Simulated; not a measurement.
## Moving the knobs of a GW run on CdTe (F-43m)

Aim: change settings of a G0W0 run on CdTe (F-43m) and see what moves.

Main program and level: unnamed code; G0W0 on PBE, plane waves, PAW.

**1. Starting point**

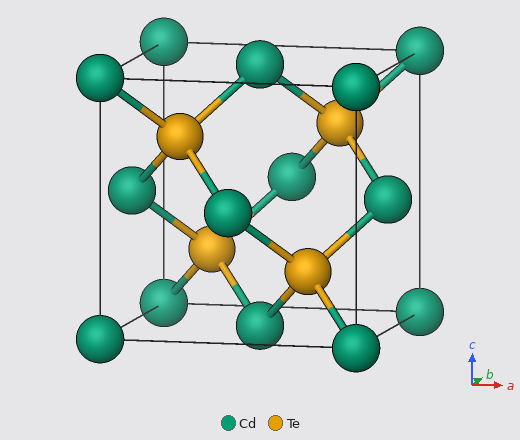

Start, viewed slightly off an axis; cadmium teal, tellurium orange. This picture shows the conventional cell, with its axes. Bonds to atoms that aren't drawn are left out. Some periodic images of atoms are drawn too.

The cell and positions come from the Crystallography Open Database and are kept as given unless a step says otherwise. Spin-orbit coupling is left out unless a step names it. The default PAW set here is soft_1. Its files were made with PBE.

**2. The base run: 4×4×4 mesh, 203 empty bands, screening to 120 eV**

Now the one-shot GW correction: screening in the RPA, then the self-energy of the levels asked for.

Input file input.yaml:

```yaml
crystal:
  lattice:
    - [0.0, 3.24, 3.24]
    - [3.24, 0.0, 3.24]
    - [3.24, 3.24, 0.0]
  atoms:
    - { symbol: Cd, position: [0.0, 0.0, 0.0] }
    - { symbol: Te, position: [0.25, 0.25, 0.25] }
kpoints:
  mp_grid: { grid: [4, 4, 4] }
hamiltonian:
  xc: pbe
  pseudopotentials: { kind: paw, paw: { folder: "./paw" } }
scf:
  occupations: { method: fixed }
gw:
  n_empty_bands: 203
  ecut_chi: 120
  qp_bands: [v2, c2]
  qp_kpoints: band_edges
  screening: { model: contour_deformation }
```

Started as:

```
$ dft run input.yaml --threads 3 --pin off --max-ram 92160MiB --backend cuda --events-out ev --progress --plain --runs-dir out --devices 1 --max-vram 13GiB
```

Numbers of over 12 decimals in the logs are rounded to 6 here.

Output:

```text
GPUs: using 1 of 1 available (devices: 1).
Engine: dft, x86_64-unknown-linux-gnu
Pseudopotentials: kind: paw
Pseudopotential: Cd, paw, valence charge 20, recommended cutoff 420 eV (normal), <dir>
Pseudopotential: Te, paw, valence charge 16, recommended cutoff 420 eV (normal), <dir>
Functional definition: PBE
  parameter kappa = 0.804
  parameter beta = 0.066725
  exchange = pbe_x(kappa = kappa, mu = beta*pi^2/3)
  correlation = pbe_c(beta = beta)
device memory: the entry about to start is reckoned to put 1.1 GiB on a device that reports 70.1 GiB free (of which the cap on the GPU budget leaves the run 13.0 GiB)
GPU FFT provider: cuFFT
GPU libraries: cuBLAS 13.8.2, cuFFT 12.4.0, cuSOLVER 12.3.4
Crystal: 2 atoms, lattice volume = 68.024 Å³
Basis set: ecut = 420 eV, 1363 PW (Γ)
Bands: 22, of which v1, the nominal top of the filled ones, is band 18 counted from 1 (17 counted from 0)
Symmetry: 24 space group operations
Space group: F-43m (ITA 216), of the structure as read, at distance tolerance 4.1e-5 Å
k-points: 8 of 64 (time reversal used)
Non-local potential: Cd, projectors of the file, l = 0: 3, l = 1: 2, l = 2: 2, l = 3: 1
Non-local potential: Te, projectors of the file, l = 0: 2, l = 1: 2, l = 2: 2, l = 3: 1
PAW form: soft (Blöchl's): semilocal exchange-correlation on the pseudo side does not see the compensation charge
PAW one-centre angular grid: Cd, 590 points (default); XC on 64 Gauss nodes
PAW one-centre angular grid: Te, 590 points (default); XC on 64 Gauss nodes
Initial density: superposition of atomic densities (chi_scale 0.1, normalization cell, long waves kept (reshape's long-wave potential 0.00 eV rms))
Initial wavefunctions: pseudopotential atomic-orbital guess
GPU buffer pool allocated for 32768 grid points (all kernels)
GPU transforms: local potential and band sums: pruned to the plane-wave sphere, on 30×32×32
Functional: x = pbe(κ = 0.804, μ = 0.219515), c = pbe(β = 0.066725)
SCF iter   1: F=—  HF=-15235.429300 eV  |F-HF|=—  |Δ(HF+E_count)|=         —  Δρ=2.14e-2  dr2=2.13e-1  ethr=3.10e-3  ⟨swp⟩=4.6  Hψ=693  notcnv=0  defer=13
preconditioner: auto → none  [insulator: Δε(μ)=0.675 eV  Ē_g=11.547 eV  n_scr=14 (ndim 8)  ℏωp=19.1 eV  f_vac=0.156  ε∞_Penn≈3.7]
SCF iter   2: F=—  HF=-15235.406208 eV  |F-HF|=—  |Δ(HF+E_count)|=   2.31e-2  Δρ=9.02e-3  dr2=4.50e-2  ethr=5.93e-4  ⟨swp⟩=3.6  Hψ=410  notcnv=0  defer=11
SCF iter   3: F=—  HF=-15235.409749 eV  |F-HF|=—  |Δ(HF+E_count)|=   3.54e-3  Δρ=4.38e-3  dr2=8.37e-3  ethr=1.25e-4  ⟨swp⟩=2.9  Hψ=268  notcnv=0  defer=13
SCF iter   4: F=—  HF=-15235.410429 eV  |F-HF|=—  |Δ(HF+E_count)|=   6.80e-4  Δρ=5.89e-4  dr2=8.66e-5  ethr=2.32e-5  ⟨swp⟩=2.5  Hψ=328  notcnv=0  defer=12
[...]
E_nonlocal   = 186.737276
  E_hartree    = 2737.292735
  E_xc         = -278.864804
  E_vxc        = -297.875958  (∫ρ·V_xc dr)
  E_paw        = -8772.294278  (= ΣΔE_a)
  E_vpaw       = -956.431572  (= ΣTr[D̂ρ^β])
  E_aug_tail   = 0.000394  (compensation charges beyond the density's cutoff)
  E_ewald      = -3912.024287
  E_smearing   = -0.000000  (= −TS)
  E_closure    = 0.000000  (closes the sum)
  Σ components = -15235.410497   (vs F -15235.410497, Δ=0.00e0)
--- Band table (eV; the first three rows and the last of 8) ---
  k-point 0: bands = [... 14 lower, -0.5667, 7.4836, 7.4836, 7.4836, 8.2436, 12.0835, 12.0835, 12.0835]
  k-point 1: bands = [... 14 lower, -0.5670, 4.7536, 7.0541, 7.0541, 9.4647, 12.6353, 12.6353, 12.8449]
  k-point 2: bands = [... 14 lower, -0.2096, 3.0530, 6.7070, 6.7070, 9.2939, 12.6758, 12.6758, 14.5445]
  k-point 7: bands = [... 14 lower, 0.0130, 3.2904, 5.1585, 5.2837, 11.7323, 12.1630, 13.0387, 13.7932]
--- G₀W₀: contour deformation, 8 samples at zero and on the imaginary axis and 2 off it, 64 q-points, 203 empty bands' worth ---
  eigenvalues of the whole cell's RPA ε∞ on this k-mesh (on a slab, of 1 + 4πα/V) = 26.2207, 26.2207, 26.2207; static W/v taken at q = 0 is 0.038138
  bands read: the sum over 221 bands ends inside a degenerate multiplet in 2 slots, whose members it reads at an even weight; the widest, k=3: bands 221 to 222 (counted from 1) at 1/2 each
  gw.qp_kpoints: band_edges: 5 of 8 stored k-points solved, in 1 pass; an edge of the gap read off the rows below is read off those points alone
    valence top: of the k-points left out ik 5 came nearest to being solved in a further pass, in band 18 (counted from 1, as in the quasiparticle table): it holds the edge there only if its correction is more favourable than any solved in that band by at least 0.808 eV; those differ by 0.113 eV
    conduction bottom: of the k-points left out ik 4 came nearest to being solved in a further pass, in band 19 (counted from 1, as in the quasiparticle table): it holds the edge there only if its correction is more favourable than any solved in that band by at least 1.960 eV; those differ by 0.270 eV
    ik  band        ε_KS         Σx   Σc(E_QP)       V_xc       Z   E_QP_lin       E_QP  E_QP is
     0    17      7.4836   -17.9267     1.5192   -15.8956  0.7367     6.9520     6.9718  root
     0    18      7.4836   -17.9267     1.5192   -15.8956  0.7367     6.9520     6.9718  root
     0    19      8.2436    -9.3527    -3.8705   -13.3171  0.7586     8.3380     8.3376  root
     0    20     12.0835    -6.6240    -4.1743   -10.8587  0.7406    12.1441    12.1439  root
     1    17      7.0541   -17.3052     1.6137   -15.1479  0.7335     6.4866     6.5105  root
     1    18      7.0541   -17.3052     1.6137   -15.1479  0.7335     6.4866     6.5105  root
     1    19      9.4647    -8.7070    -3.9062   -12.7008  0.7527     9.5526     9.5523  root
     1    20     12.6353    -6.7439    -4.3103   -11.1248  0.7354    12.7061    12.7059  root
[...]
6    17      5.6167   -15.6897     2.0668   -12.9983  0.7148     4.9517     4.9921  root
     6    18      5.6167   -15.6897     2.0668   -12.9983  0.7148     4.9517     4.9921  root
     6    19     10.0843    -5.9179    -3.6168    -9.3846  0.7623     9.9352     9.9342  root
     6    20     10.1522    -8.1022    -3.8110   -11.9523  0.7517    10.1914    10.1913  root
[key lines of the parts left out:]
SCF converged after 7 iterations
Free energy (F): -15235.410497 eV
Fermi energy:    7.483641 eV
```

The job ended after 21 s (1 × NVIDIA H100 80GB HBM3 (shared by 6 runs) with 3 threads of AMD EPYC 7R13 (Zen 3), shared host; peak memory 1.2 GiB; 6.5 s of CPU time).

Reading the cycles: dr2 is the Hartree energy of the density residual (eV), the measure of convergence; HF is the Harris–Foulkes estimate of the energy, which meets the free energy F at convergence.

This step gave:

```
bands summed                                 : 221
RPA ε∞ on this mesh (eigenvalues)            : 26.22, 26.22, 26.22
plane waves in the screening matrix          : 181
q-points in the mesh                         : 64
G0W0 gap on the mesh                         : 1.366 eV
k of the valence top                         : 0, 0, 0
k of the conduction bottom                   : 0, 0, 0
starting gap on the mesh                     : 0.7600 eV
Z at the valence top                         : 0.7367
Z at the conduction bottom                   : 0.7586
least direct G0W0 gap on the computed points : 1.366 eV
```

The gap on the mesh goes from 0.76 eV to 1.37 eV, a correction of +0.61 eV. Between the two edge states, bare exchange in place of the xc potential would open the gap by 6.00 eV, and correlation takes back 5.39 eV.

**3. Variant: all filled levels at the zone centre**

Edit input.yaml of step 2 so:

```diff
@@ -16,6 +16,6 @@
 gw:
-  n_empty_bands: 203
-  ecut_chi: 120
-  qp_bands: [v2, c2]
-  qp_kpoints: band_edges
+  n_empty_bands: 154
+  ecut_chi: 100
+  qp_bands: [lowest, c2]
+  qp_kpoints: [[0, 0, 0]]
   screening: { model: contour_deformation }
```

Output:

```text
GPUs: using 1 of 1 available (devices: 1).
[...]
GPU FFT provider: cuFFT
GPU libraries: cuBLAS 13.8.2, cuFFT 12.4.0, cuSOLVER 12.3.4
Crystal: 2 atoms, lattice volume = 68.024 Å³
Basis set: ecut = 420 eV, 1363 PW (Γ)
Bands: 22, of which v1, the nominal top of the filled ones, is band 18 counted from 1 (17 counted from 0)
[... 1 set-up line as in the run before ...]
[...]
k-points: 8 of 64 (time reversal used)
[...]
GPU buffer pool allocated for 32768 grid points (all kernels)
[...]
SCF iter   1: F=—  HF=-15235.429300 eV  |F-HF|=—  |Δ(HF+E_count)|=         —  Δρ=2.14e-2  dr2=2.13e-1  ethr=3.10e-3  ⟨swp⟩=4.6  Hψ=693  notcnv=0  defer=13
[...]
SCF iter   7: F=-15235.410497 eV  HF=-15235.410497 eV  |F-HF|=1.50e-8  |Δ(HF+E_count)|=   1.78e-7  Δρ=3.60e-6  dr2=1.03e-8  ethr=2.78e-10  ⟨swp⟩=7.9  Hψ=795  notcnv=0
SCF 1 converged in 7 iterations: F = -15235.410497 eV  dr2 = 1.03e-8
[...]
NSCF: frozen V_eff on 8 k-points
[...]
G₀W₀ screening: q 1/8
[... further progress lines ...]
[...]
SCF converged after 7 iterations
Free energy (F): -15235.410497 eV
[...]
Internal energy: -15235.410497 eV  (E = F + TS)
E sigma→0 (E₀):  -15235.410497 eV
Fermi energy:    7.483641 eV
[...]
--- Band table (eV; the first three rows and the last of 8) ---
  k-point 0: bands = [... 14 lower, -0.5667, 7.4836, 7.4836, 7.4836, 8.2436, 12.0835, 12.0835, 12.0835]
  k-point 1: bands = [... 14 lower, -0.5670, 4.7536, 7.0541, 7.0541, 9.4647, 12.6353, 12.6353, 12.8449]
  k-point 2: bands = [... 14 lower, -0.2096, 3.0530, 6.7070, 6.7070, 9.2939, 12.6758, 12.6758, 14.5445]
  k-point 7: bands = [... 14 lower, 0.0130, 3.2904, 5.1585, 5.2837, 11.7323, 12.1630, 13.0387, 13.7932]
[...]
`?` marks the rows in doubt; gw_qp.tsv's column doubts and the gw_qp event give each row's grounds
[...]
0     1    -94.6687   -67.2887    19.1677   -43.8187  0.5963   -99.7314   -98.9709  root ?
     0     2    -55.7261   -58.6284    14.8439   -40.6179  0.5490   -57.8018   -58.8926  root ?
     0     3    -55.7261   -58.6284    14.8439   -40.6179  0.5490   -57.8018   -58.8926  root ?
     0     4    -55.7261   -58.6284    14.8439   -40.6179  0.5490   -57.8018   -58.8926  root ?
     0     5    -28.4999   -52.0438     8.7632   -40.8801  0.6542   -31.0015   -30.9003  root ?
     0     6    -28.4999   -52.0438     8.7632   -40.8801  0.6542   -31.0015   -30.9003  root ?
     0     7    -28.4999   -52.0438     8.7632   -40.8801  0.6542   -31.0015   -30.9003  root ?
     0     8    -28.4917   -52.0461     8.7600   -40.8906  0.6543   -30.9922   -30.8873  root ?
     0     9    -28.4917   -52.0461     8.7600   -40.8906  0.6543   -30.9922   -30.8873  root ?
     0    10     -3.6877   -21.1944     6.0055   -14.8252  0.6078    -4.0631    -4.0514  root
     0    11     -0.8255   -37.2465     6.7698   -29.5122  0.6788    -1.8671    -1.7899  root ?
     0    12     -0.8255   -37.2465     6.7698   -29.5122  0.6788    -1.8671    -1.7899  root ?
     0    13     -0.8255   -37.2465     6.7698   -29.5122  0.6788    -1.8671    -1.7899  root ?
     0    14     -0.5667   -38.2567     6.7316   -30.5311  0.6841    -1.6420    -1.5607  root ?
     0    15     -0.5667   -38.2567     6.7316   -30.5311  0.6841    -1.6420    -1.5607  root ?
     0    16      7.4836   -17.9267     1.5818   -15.8956  0.7371     7.0204     7.0344  root
     0    17      7.4836   -17.9267     1.5818   -15.8956  0.7371     7.0204     7.0344  root
     0    18      7.4836   -17.9267     1.5818   -15.8956  0.7371     7.0204     7.0344  root
     0    19      8.2436    -9.3527    -3.8037   -13.3171  0.7590     8.4056     8.4043  root
     0    20     12.0835    -6.6240    -4.1362   -10.8587  0.7405    12.1825    12.1820  root
```

Wall time 16 s (1 × NVIDIA H100 80GB HBM3 (shared by 6 runs) with 3 threads); peak memory 1.1 GiB.

Absolute levels on the run's own zero. QP, by row:

| k index | band | KS (eV) | Sigma_x (eV) | Sigma_c (eV) | Vxc (eV) | Z | QP linearised (eV) | QP (eV) | source | doubts |
| --- | --- | --- | --- | --- | --- | --- | --- | --- | --- | --- |
| 0 | 1 | -94.67 | -67.29 | 19.17 | -43.82 | 0.5963 | -99.73 | -98.97 | root | z_under_floor,energies_apart |
| 0 | 2 | -55.73 | -58.63 | 14.84 | -40.62 | 0.549 | -57.8 | -58.89 | root | z_under_floor,energies_apart,sigma_c_rises |
| 0 | 3 | -55.73 | -58.63 | 14.84 | -40.62 | 0.549 | -57.8 | -58.89 | root | z_under_floor,energies_apart,sigma_c_rises |
| 0 | 4 | -55.73 | -58.63 | 14.84 | -40.62 | 0.549 | -57.8 | -58.89 | root | z_under_floor,energies_apart,sigma_c_rises |
| 0 | 5 | -28.5 | -52.04 | 8.763 | -40.88 | 0.6542 | -31 | -30.9 | root | energies_apart |
| 0 | 6 | -28.5 | -52.04 | 8.763 | -40.88 | 0.6542 | -31 | -30.9 | root | energies_apart |
| 0 | 7 | -28.5 | -52.04 | 8.763 | -40.88 | 0.6542 | -31 | -30.9 | root | energies_apart |
| 0 | 8 | -28.49 | -52.05 | 8.76 | -40.89 | 0.6543 | -30.99 | -30.89 | root | energies_apart |
| 0 | 9 | -28.49 | -52.05 | 8.76 | -40.89 | 0.6543 | -30.99 | -30.89 | root | energies_apart |
| 0 | 10 | -3.688 | -21.19 | 6.005 | -14.83 | 0.6078 | -4.063 | -4.051 | root |  |
| 0 | 11 | -0.8255 | -37.25 | 6.77 | -29.51 | 0.6788 | -1.867 | -1.79 | root | sigma_c_rises |
| 0 | 12 | -0.8255 | -37.25 | 6.77 | -29.51 | 0.6788 | -1.867 | -1.79 | root | sigma_c_rises |
| 0 | 13 | -0.8255 | -37.25 | 6.77 | -29.51 | 0.6788 | -1.867 | -1.79 | root | sigma_c_rises |
| 0 | 14 | -0.5667 | -38.26 | 6.732 | -30.53 | 0.6841 | -1.642 | -1.561 | root | sigma_c_rises |
| 0 | 15 | -0.5667 | -38.26 | 6.732 | -30.53 | 0.6841 | -1.642 | -1.561 | root | sigma_c_rises |
| 0 | 16 | 7.484 | -17.93 | 1.582 | -15.9 | 0.7371 | 7.02 | 7.034 | root |  |
| 0 | 17 | 7.484 | -17.93 | 1.582 | -15.9 | 0.7371 | 7.02 | 7.034 | root |  |
| 0 | 18 | 7.484 | -17.93 | 1.582 | -15.9 | 0.7371 | 7.02 | 7.034 | root |  |
| 0 | 19 | 8.244 | -9.353 | -3.804 | -13.32 | 0.759 | 8.406 | 8.404 | root |  |
| 0 | 20 | 12.08 | -6.624 | -4.136 | -10.86 | 0.7405 | 12.18 | 12.18 | root |  |

Against the base:

| setting | base | variant |
| --- | --- | --- |
| empty bands | 203 | 154 |
| screening cutoff (eV) | 120 | 100 |
| levels asked | v2 to c2 | lowest to c2 |
| points asked | band edges | [[0, 0, 0]] |

**4. Summary of results**

| Item | Value |
| --- | --- |
| base | 1.37 eV, 21 s |
| all filled levels at the zone centre | direct gap at the listed points 1.37 eV, 16 s |

What this shows: All filled levels at the zone centre: only the listed points were computed; the least direct gap there is 1.37 eV, with empty bands, screening cutoff, levels asked and points asked changed against the base. All runs here use a coarse mesh and modest cutoffs; they test settings and are not final values. The 4×4×4 mesh is coarse for this cell (its supercell is 18 Å along the shortest edge). The RPA ε∞ on it, from the PBE start, is 26.22; such meshes misread the long-range screening, most where the gap is narrow. The RPA ε∞ on this mesh reaches over 25; with a narrow direct gap a coarse mesh can overstate it, and the correction is then too small. The many-body steps are scalar-relativistic: spin-orbit coupling is not in them.

[Paths, hosts, dates, memory and timing lines, banners, echoed tables and standing remarks are left out of the program output.]

[Logs are printed without paths, hosts, clocks, repeated set-up lines and the standing remarks that a program may print on its own settings, such as how far it seeks lower states.]

[Runs of the session that timed out or met a known fault of the program may be left out.]

[Cells called generated may have been cut or substituted from an entry of the Crystallography Open Database or the Materials Project.]

[Hosts, paths, dates, database ids (printed as entryN), source tags and the programs' standing remarks are cut or masked in the printed files.]
